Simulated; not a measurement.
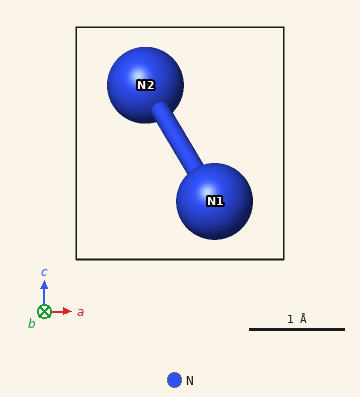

Figure 1. The input geometry (ball-and-stick view of the cell of the calculation, along the b axis; atoms are numbered from 1 in the order of the input). Near neighbours in the crystal (not all of them lie inside the picture): N has 6 N at 1.90 Å.

# Single-point calculation, with input and output: N (charge +0.25)

N (2 atoms in the cell, total charge +0.25), computed with DFT PBE, scalar-relativistic, plane waves, PAW, no spin polarisation.

The structure derives from a Materials Project entry. Figures and captions count atoms from 1; the log counts them from 0 in places.

### The input
```yaml
crystal:
  lattice:
    - [2.5194737886, 0.0, 0.0]
    - [-1.2597368943, 2.1819283051, 0.0]
    - [0.0, 0.0, 2.446002]
  atoms:
    - { symbol: "N", position: [0.66666667, 0.33333333, 0.25] }
    - { symbol: "N", position: [0.33333333, 0.66666667, 0.75] }
total_charge: 0.25
basis:
  ecutwfc: 420
  fft_grid_basis: typed
kpoints:
  mp_grid: { grid: [12, 12, 12] }
hamiltonian:
  xc: pbe
  pseudopotentials: { kind: paw }
scf:
  occupations: { method: gaussian, width: 0.05 }
output:
  forces: true
  stress: true
  eigenvalues: true
  bader: true
  write_density: true
  volumetric_format: npy
```

Machine: 1 thread of Arm Neoverse N1, 98 GiB of memory available, shared host.

Launched with:
```bash
dft run input.yaml --threads 1 --pin off --max-ram 2560MiB --backend cpu --events-out ev --progress --plain --runs-dir out
```

### What the program printed
```
Engine: dft, aarch64-unknown-linux-gnu
Pseudopotentials: kind: paw
Pseudopotential: N, paw, valence charge 5, recommended cutoff 420 eV (normal), N.paw
Functional definition: PBE
  parameter kappa = 0.804
  parameter beta = 0.06672455060314922
  exchange = pbe_x(kappa = kappa, mu = beta*pi^2/3)
  correlation = pbe_c(beta = beta)
Crystal: 2 atoms, lattice volume = 13.446 Å³
Basis set: ecut = 420 eV, 255 PW (Γ), exchange–correlation on 36×36×36 points (8 copies of the dense FFT grid, shifted against one another)
Bands: 9, of which v1, the nominal top of the filled ones, is band 5 counted from 1 (4 counted from 0)
Symmetry: 24 space group operations
Space group: P63/mmc (ITA 194), of the structure as read, at distance tolerance 2.4e-5 Å
k-points: 133 of 1728
Non-local potential: N, projectors of the file, l = 0: 2, l = 1: 2, l = 2: 1
PAW form: soft (Blöchl's): semilocal exchange-correlation on the pseudo side does not see the compensation charge
PAW one-centre angular grid: N, 110 points (default); XC on 64 Gauss nodes
Initial density: superposition of atomic densities (neutral atoms scaled as one to the charged cell's electrons: chi_scale 0, normalization atom), corrected by the library's trained network
Initial wavefunctions: pseudopotential atomic-orbital guess
Functional: x = pbe(κ = 0.804, μ = 0.2195149727645171), c = pbe(β = 0.06672455060314922)
SCF iter   1: F=—  HF=-763.136720 eV  |F-HF|=—  |Δ(HF+E_count)|=         —  Δρ=8.18e-3  dr2=4.55e-3  ethr=1.77e-3  ⟨swp⟩=4.8  Hψ=7017  notcnv=0
preconditioner: auto → none  [insulator: Δε(μ)=0.094 eV  Ē_g=15.169 eV  σ=0.050 eV  W_gap=0.78  n_scr=2 (ndim 8)  ℏωp=31.6 eV  f_vac=0.000  D(μ)=0.59/eV (n_scr^D=2)  ε∞_Penn≈5.3]
SCF iter   2: F=—  HF=-763.139062 eV  |F-HF|=—  |Δ(HF+E_count)|=   2.34e-3  Δρ=3.82e-3  dr2=8.67e-4  ethr=4.66e-5  ⟨swp⟩=1.4  Hψ=2349  notcnv=0  defer=2
SCF iter   3: F=—  HF=-763.140258 eV  |F-HF|=—  |Δ(HF+E_count)|=   1.20e-3  Δρ=3.21e-4  dr2=3.51e-6  ethr=8.89e-6  ⟨swp⟩=2.2  Hψ=1819  notcnv=0  defer=2
SCF iter   4: F=—  HF=-763.140231 eV  |F-HF|=—  |Δ(HF+E_count)|=   2.79e-5  Δρ=3.75e-5  dr2=7.41e-8  ethr=3.60e-8  ⟨swp⟩=2.2  Hψ=1792  notcnv=0  defer=2
iter 5 did not close the SCF: its close was put off for the readings that it lacked (scf_convergence_deferred on its scf_iter line)
SCF iter   5: F=-763.140231 eV  HF=-763.140231 eV  |F-HF|=1.44e-9  |Δ(HF+E_count)|=   1.28e-8  Δρ=5.09e-6  dr2=9.41e-10  ethr=7.60e-10  ⟨swp⟩=2.0  Hψ=1818  notcnv=0  defer=2
SCF iter   6: F=-763.140231 eV  HF=-763.140231 eV  |F-HF|=1.07e-11  |Δ(HF+E_count)|=   1.66e-9  Δρ=3.70e-7  dr2=6.84e-12  ethr=9.65e-12  ⟨swp⟩=1.9  Hψ=3888  notcnv=0
SCF 1 converged in 6 iterations: F = -763.140231 eV  dr2 = 6.84e-12
  greatest PAW one-centre occupation: 0.852 electrons in one spin orbital (limit 2), on the N atom at site 1 (counted from 0), in its partial waves of l = 0
```

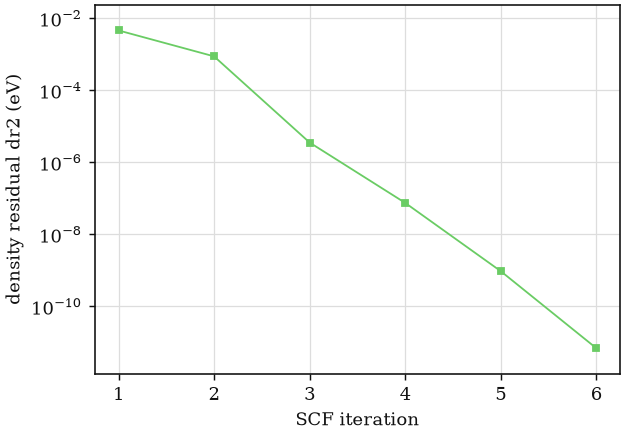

Figure 2. Convergence of the self-consistent field: density residual dr2 against the SCF iteration. The residual falls at every step.

```
SCF converged after 6 iterations
Free energy (F): -763.140231 eV
Harris-Foulkes:  -763.140231 eV  (|F-HF|=1.07e-11)
Internal energy: -763.139524 eV  (E = F + TS)
E sigma→0 (E₀):  -763.139877 eV
Entropy (-TS):   -0.000707 eV (-0.353 meV/atom)
Fermi energy:    9.832733 eV
--- Per-component energies (eV) ---
  E_band       = 14.797085
  E_kinetic    = 237.266307
  E_local      = -241.546481  (includes V_loc(G=0)·N_el)
  E_nonlocal   = 93.477701
  E_hartree    = 51.392442
  E_xc         = -113.825078
  E_vxc        = -144.483988  (∫ρ·V_xc dr)
  E_paw        = -249.699758  (= ΣΔE_a)
  E_vpaw       = -32.701487  (= ΣTr[D̂ρ^β])
  E_aug_tail   = 0.000129  (compensation charges beyond the density's cutoff)
  E_ewald      = -540.204787
  E_smearing   = -0.000707  (= −TS)
  E_closure    = 0.000000  (closes the sum)
  E_deformation_potential = 4.075229  (in the stress; not in F)
  Σ components = -763.140231   (vs F -763.140231, Δ=0.00e0)
--- Forces (eV/Å), atoms counted from 1 ---
  atom   1  N     -0.00000000     0.00000000     0.00000000
  atom   2  N      0.00000000    -0.00000000     0.00000000
  max |Σ_I F_I| component: 0.00e0 eV/Å
--- Stress (GPa, compression-positive) ---
       10.185320      -0.000000       0.000000
       -0.000000      10.185320       0.000000
        0.000000       0.000000     -13.224308
  P = ⅓ Tr σ = 2.3821 GPa (23.821 kbar)
--- Band table (eV; the first three rows and the last of 133) ---
  k-point 0: bands = ["-11.8317", "4.3239", "5.3515", "7.7519", "7.7519", "12.9224", "12.9224", "16.1650", "25.0169"]
  k-point 1: bands = ["-11.6917", "2.8335", "6.5919", "7.8508", "7.8508", "12.8735", "12.8735", "16.0028", "25.5496"]
  k-point 2: bands = ["-11.2725", "0.7889", "7.9631", "8.1420", "8.1420", "12.7155", "12.7155", "15.5453", "27.0340"]
  k-point 132: bands = ["-2.4089", "-2.4089", "1.7029", "1.7029", "6.3711", "6.3711", "16.0354", "16.0354", "31.0445"]
--- Bader charges: 2 sites ---
  site symbol  charge [e]  shift [e]
     0      N      0.1250     0.0000
     1      N      0.1250     0.0000
  estimated error of the sums over rays = 9.8e-5 e
```

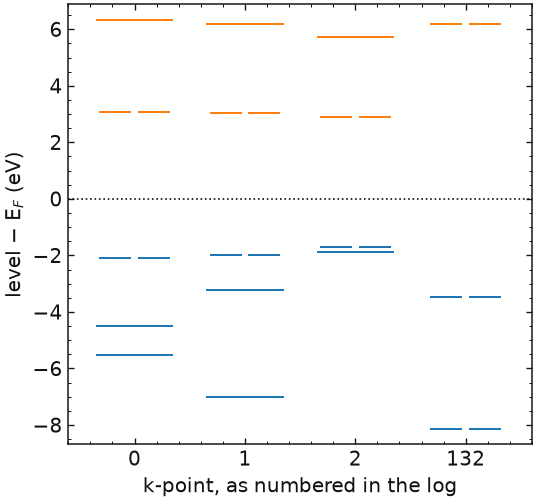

Figure 3. Kohn–Sham levels near the Fermi level (dotted) at the few k-points that the log prints; levels within 0.02 eV of each other stand side by side. The system is metallic on the full mesh.

### Summary

```json
{"quantity": "outcome", "value": "converged"}
{"quantity": "space group (tolerance 0.01 Å)", "value": "P6₃/mmc (194)"}
{"quantity": "electrons treated", "value": "9.750"}
{"quantity": "free energy", "value": "−763.1402 eV"}
{"quantity": "Fermi energy", "value": "9.833 eV"}
{"quantity": "gap on the k-point mesh", "value": "none (metallic)"}
{"quantity": "pressure", "value": "2.38 GPa"}
{"quantity": "largest force (length of the vector)", "value": "under 0.001 eV/Å"}
{"quantity": "wall time", "value": "17 s"}
{"quantity": "peak memory", "value": "0.25 GiB"}
```
